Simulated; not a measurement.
# Run report: MgTi₃H₈, single-point calculation

- system: MgTi₃H₈ (12 atoms in the cell)
- method: DFT PBE, scalar-relativistic, plane waves, PAW, no spin polarisation

The structure derives from a Materials Project entry. Figures and captions count atoms from 1; the log counts them from 0 in places.

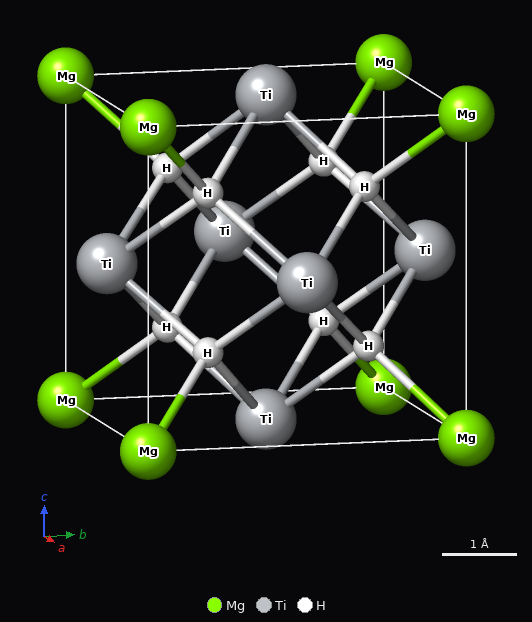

**Figure 1.** The structure (ball-and-stick view of the cell of the calculation, seen slightly off an axis).

Summary:

- outcome: converged
- space group (tolerance 0.01 Å): P1 (1)
- electrons treated: 54
- free energy: −9554.4515 eV
- Fermi energy: 10.661 eV
- gap on the k-point mesh: none (metallic)
- pressure: 0.35 GPa
- largest force (length of the vector): 0.532 eV/Å
- hardware: 4 threads of Arm Neoverse N1, 98 GiB of memory available, shared host
- wall time: 65 s (CPU time 4.3 min)
- peak memory: 0.87 GiB

Input:
```yaml
crystal:
  lattice:
    - [4.460475, 0.0, 0.0]
    - [0.0, 4.460475, 0.0]
    - [0.0, 0.0, 4.460475]
  atoms:
    - { symbol: Mg, position: [0.0, 0.0, 0.0] }
    - { symbol: Ti, position: [0.5, 0.5, 0.0] }
    - { symbol: Ti, position: [0.5, 0.0, 0.5] }
    - { symbol: Ti, position: [0.0, 0.5, 0.5] }
    - { symbol: H, position: [0.254138, 0.254138, 0.745862] }
    - { symbol: H, position: [0.254138, 0.745862, 0.254138] }
    - { symbol: H, position: [0.745862, 0.254138, 0.254138] }
    - { symbol: H, position: [0.745862, 0.745862, 0.745862] }
    - { symbol: H, position: [0.7312053781, 0.7625424879, 0.2510456771] }
    - { symbol: H, position: [0.745862, 0.254138, 0.745862] }
    - { symbol: H, position: [0.254138, 0.745862, 0.745862] }
    - { symbol: H, position: [0.254138, 0.254138, 0.254138] }
basis:
  ecutwfc: 420
  fft_grid_basis: typed
kpoints:
  mp_grid: { grid: [8, 8, 8] }
hamiltonian:
  xc: pbe
  pseudopotentials: { kind: paw }
scf:
  occupations: { method: gaussian, width: 0.05 }
output:
  forces: true
  stress: true
  eigenvalues: true
  bader: true
  write_density: true
  volumetric_format: npy
```

Launch command:
```bash
dft run input.yaml --threads 4 --pin off --max-ram 8192MiB --backend cpu --events-out ev --progress --plain --runs-dir out
```

Log:
```
Engine: dft, aarch64-unknown-linux-gnu
Pseudopotentials: kind: paw
Pseudopotential: Mg, paw, valence charge 10, recommended cutoff 420 eV (normal), Mg.paw
Pseudopotential: Ti, paw, valence charge 12, recommended cutoff 420 eV (normal), Ti.paw
Pseudopotential: H, paw, valence charge 1, recommended cutoff 420 eV (normal), H.paw
Functional definition: PBE
  parameter kappa = 0.804
  parameter beta = 0.06672455060314922
  exchange = pbe_x(kappa = kappa, mu = beta*pi^2/3)
  correlation = pbe_c(beta = beta)
Crystal: 12 atoms, lattice volume = 88.745 Å³
Basis set: ecut = 420 eV, 1743 PW (Γ), exchange–correlation on 60×60×60 points (8 copies of the dense FFT grid, shifted against one another)
Bands: 39, of which v1, the nominal top of the filled ones, is band 27 counted from 1 (26 counted from 0)
Symmetry: 1 space group operations
Space group: P1 (ITA 1), of the structure as read, at distance tolerance 4.5e-5 Å
k-points: 260 of 512 (time reversal used)
Non-local potential: Mg, projectors of the file, l = 0: 3, l = 1: 2, l = 2: 1
Non-local potential: Ti, projectors of the file, l = 0: 3, l = 1: 2, l = 2: 3, l = 3: 1
Non-local potential: H, projectors of the file, l = 0: 2, l = 1: 1
PAW form: soft (Blöchl's): semilocal exchange-correlation on the pseudo side does not see the compensation charge
PAW one-centre angular grid: Mg, 110 points (default); XC on 64 Gauss nodes
PAW one-centre angular grid: Ti, 590 points (default); XC on 64 Gauss nodes
PAW one-centre angular grid: H, 110 points (default); XC on 64 Gauss nodes
Initial density: superposition of atomic densities (neutral atoms: chi_scale 0, normalization atom), corrected by the library's trained network
Initial wavefunctions: pseudopotential atomic-orbital guess
Functional: x = pbe(κ = 0.804, μ = 0.2195149727645171), c = pbe(β = 0.06672455060314922)
SCF iter   1: F=—  HF=-9554.450842 eV  |F-HF|=—  |Δ(HF+E_count)|=         —  Δρ=9.66e-3  dr2=3.25e-2  ethr=1.77e-3  ⟨swp⟩=6.2  Hψ=41173  notcnv=0  defer=200
preconditioner: auto → Kerker (q_TF=auto, 2.511 Å⁻¹)  [metal: Δε(μ)=0.001 eV  Ē_g=6.851 eV  σ=0.050 eV  W_gap=0.01  n_scr=26 (ndim 8)  ℏωp=18.5 eV  f_vac=0.000  D(μ)=3.28/eV (n_scr^D=26)]
SCF iter   2: F=—  HF=-9554.451226 eV  |F-HF|=—  |Δ(HF+E_count)|=   3.84e-4  Δρ=5.56e-3  dr2=1.26e-2  ethr=6.02e-5  ⟨swp⟩=2.0  Hψ=15308  notcnv=0  defer=946
SCF iter   3: F=—  HF=-9554.451328 eV  |F-HF|=—  |Δ(HF+E_count)|=   1.02e-4  Δρ=7.10e-4  dr2=6.16e-4  ethr=2.33e-5  ⟨swp⟩=2.0  Hψ=10409  notcnv=0  defer=946
SCF iter   4: F=—  HF=-9554.451238 eV  |F-HF|=—  |Δ(HF+E_count)|=   9.08e-5  Δρ=2.39e-4  dr2=6.94e-5  ethr=1.14e-6  ⟨swp⟩=2.3  Hψ=15965  notcnv=0  defer=946
SCF iter   5: F=—  HF=-9554.451545 eV  |F-HF|=—  |Δ(HF+E_count)|=   3.07e-4  Δρ=7.81e-5  dr2=4.65e-6  ethr=1.28e-7  ⟨swp⟩=2.0  Hψ=15840  notcnv=0  defer=946
SCF iter   6: F=—  HF=-9554.451545 eV  |F-HF|=—  |Δ(HF+E_count)|=   3.90e-7  Δρ=1.84e-5  dr2=2.79e-7  ethr=8.61e-9  ⟨swp⟩=2.0  Hψ=15964  notcnv=0  defer=946
SCF iter   7: F=-9554.451545 eV  HF=-9554.451545 eV  |F-HF|=2.25e-9  |Δ(HF+E_count)|=   1.65e-8  Δρ=3.82e-6  dr2=1.17e-8  ethr=1.85e-10  ⟨swp⟩=8.7  Hψ=39333  notcnv=0
SCF 1 converged in 7 iterations: F = -9554.451545 eV  dr2 = 1.17e-8
  greatest PAW one-centre occupation: 1.000 electrons in one spin orbital (limit 2), on the Mg atom at site 0 (counted from 0), in its partial waves of l = 0
```

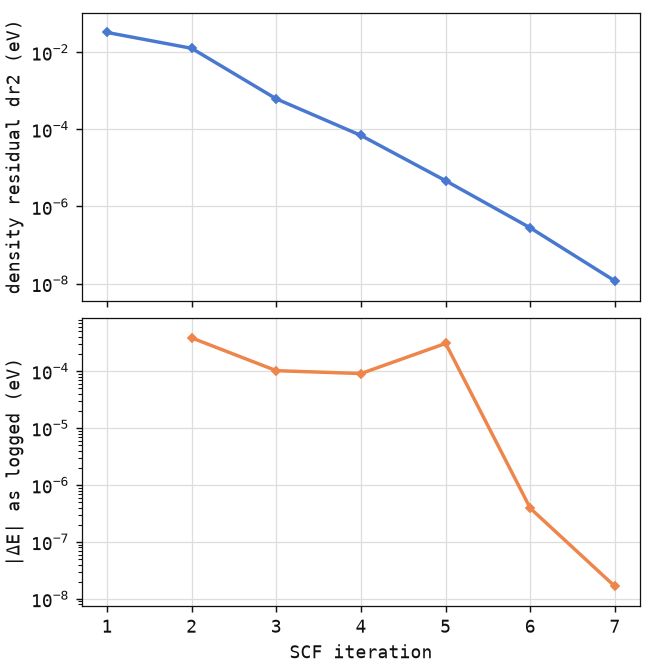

**Figure 2.** Convergence of the self-consistent field: density residual dr2 and size of the energy change against the SCF iteration. The residual falls at every step.

```
SCF converged after 7 iterations
Free energy (F): -9554.451545 eV
Harris-Foulkes:  -9554.451545 eV  (|F-HF|=2.25e-9)
Internal energy: -9554.447358 eV  (E = F + TS)
E sigma→0 (E₀):  -9554.449451 eV
Entropy (-TS):   -0.004186 eV (-0.349 meV/atom)
Fermi energy:    10.661423 eV
--- Per-component energies (eV) ---
  E_band       = -886.698822
  E_kinetic    = 1012.318455
  E_local      = -4265.043869  (includes V_loc(G=0)·N_el)
  E_nonlocal   = 129.012231
  E_hartree    = 1643.149075
  E_xc         = -399.878849
  E_vxc        = -505.291277  (∫ρ·V_xc dr)
  E_paw        = -3438.489305  (= ΣΔE_a)
  E_vpaw       = -543.981604  (= ΣTr[D̂ρ^β])
  E_aug_tail   = -0.009328  (compensation charges beyond the density's cutoff)
  E_ewald      = -4235.505766
  E_smearing   = -0.004186  (= −TS)
  E_closure    = 0.000000  (closes the sum)
  Σ components = -9554.451545   (vs F -9554.451545, Δ=0.00e0)
--- Forces (eV/Å), atoms counted from 1 ---
  atom   1  Mg     0.00925786     0.01389679    -0.01101908
  atom   2  Ti    -0.04849778     0.06430086     0.00008890
  atom   3  Ti    -0.12962801     0.10524311     0.07641297
  atom   4  Ti    -0.06024604     0.09545970    -0.04181078
  atom   5  H      0.03742632     0.09895266    -0.06883064
  atom   6  H      0.01773249    -0.07023913     0.07707568
  atom   7  H     -0.07161644     0.12667301     0.06642547
  atom   8  H     -0.07537088    -0.06327166    -0.08165853
  atom   9  H      0.26890731    -0.45630993     0.05223322
  atom  10  H     -0.07403867     0.06974696    -0.05966839
  atom  11  H      0.06655367    -0.06427352    -0.07665563
  atom  12  H      0.05952073     0.07982050     0.06740565
  max |Σ_I F_I| component: 1.16e-6 eV/Å
--- Stress (GPa, compression-positive) ---
        0.343703      -0.024037      -0.565476
       -0.024037       0.319681       0.541742
       -0.565476       0.541742       0.373820
  P = ⅓ Tr σ = 0.3457 GPa (3.457 kbar)
--- Band table (eV; the first three rows and the last of 260) ---
  k-point 0: bands = ["-65.4852", "-46.7099", "-46.6626", "-46.6401", "-32.2421", "-32.2419", "-32.2417", "-23.1292", "-23.1232", "-23.1169", "-22.9168", "-22.9098", "-22.8995", "-22.8624", "-22.8607", "-22.8583", "-0.0617", "5.0500", "5.0532", "5.0575", "5.1987", "5.2126", "5.2275", "7.3518", "8.4393", "8.4554", "10.9349", "10.9794", "10.9822", "11.2513", "12.2838", "12.2934", "12.8488", "12.8546", "12.8610", "12.8667", "15.7732", "16.1533", "16.1738"]
  k-point 1: bands = ["-65.4852", "-46.7083", "-46.6634", "-46.6408", "-32.2421", "-32.2419", "-32.2417", "-23.1237", "-23.1152", "-23.1110", "-22.9182", "-22.9112", "-22.9032", "-22.8684", "-22.8648", "-22.8634", "0.0601", "4.6092", "4.9635", "4.9703", "5.2845", "5.2997", "5.3161", "7.5459", "8.5579", "8.7183", "9.8990", "11.0013", "11.0298", "12.1556", "12.2861", "12.3187", "12.7473", "12.7849", "12.7935", "12.8588", "15.5134", "15.9942", "16.0107"]
  k-point 2: bands = ["-65.4852", "-46.7042", "-46.6658", "-46.6424", "-32.2421", "-32.2419", "-32.2417", "-23.1094", "-23.0980", "-23.0896", "-22.9234", "-22.9185", "-22.9141", "-22.8903", "-22.8742", "-22.8672", "0.4207", "3.6936", "4.8459", "4.8529", "5.3951", "5.4184", "5.5748", "7.8873", "8.7776", "8.9206", "9.3264", "11.0833", "11.1157", "11.7687", "12.2143", "12.4659", "12.6806", "12.6994", "12.8551", "13.4684", "14.9435", "15.1216", "15.1353"]
  k-point 259: bands = ["-65.4852", "-46.6898", "-46.6711", "-46.6508", "-32.2424", "-32.2421", "-32.2419", "-23.2377", "-23.0532", "-23.0461", "-23.0382", "-22.9263", "-22.9075", "-22.8402", "-22.8297", "-22.8218", "3.0347", "3.6662", "3.7137", "3.7681", "4.9876", "5.0585", "5.1126", "5.3002", "10.3818", "10.3896", "10.3995", "11.1397", "11.1440", "11.1480", "11.5407", "11.5444", "12.7454", "12.7528", "12.7603", "14.1715", "14.1977", "14.2192", "14.2289"]
--- Bader charges: 12 sites ---
  site symbol  charge [e]  shift [e]
     0     Mg      1.6622     0.0012
     1     Ti      1.3874     0.0005
     2     Ti      1.3889     0.0005
     3     Ti      1.3851     0.0004
     4      H     -0.7279     0.0000
     5      H     -0.7270     0.0000
     6      H     -0.7287     0.0000
     7      H     -0.7288     0.0000
     8      H     -0.7272     0.0001
     9      H     -0.7280     0.0000
    10      H     -0.7280     0.0000
    11      H     -0.7280     0.0000
  estimated error of the sums over rays = 5.4e-4 e
```

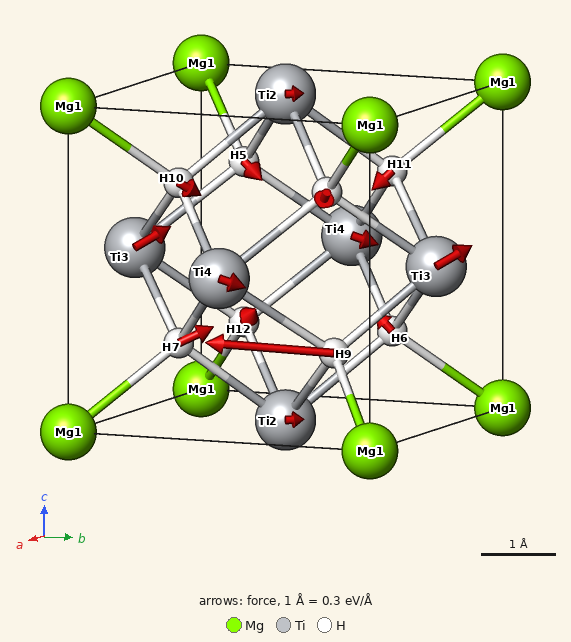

**Figure 3.** Forces on the atoms as red arrows (ball-and-stick view of the cell of the calculation, seen at an oblique angle; atoms are numbered from 1 in the order of the input); the smallest are left out. The largest act on H9 (0.53 eV/Å); Ti3 (0.18 eV/Å); H7 (0.16 eV/Å). The geometry is not a stationary point of this energy.

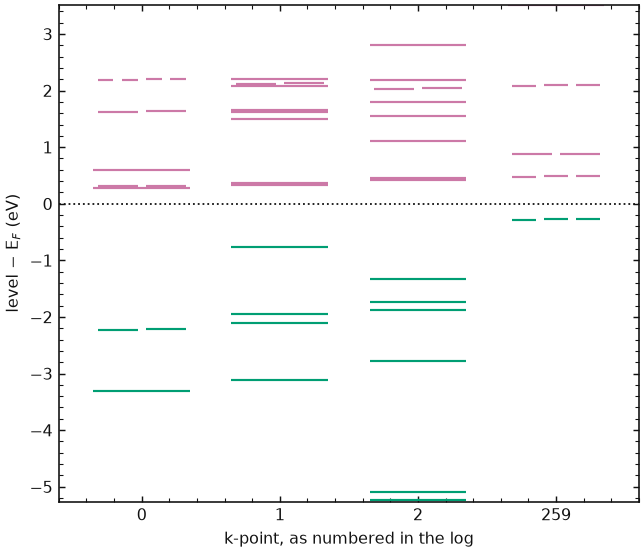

**Figure 4.** Kohn–Sham levels near the Fermi level (dotted) at the few k-points that the log prints; levels within 0.02 eV of each other stand side by side. The system is metallic on the full mesh.
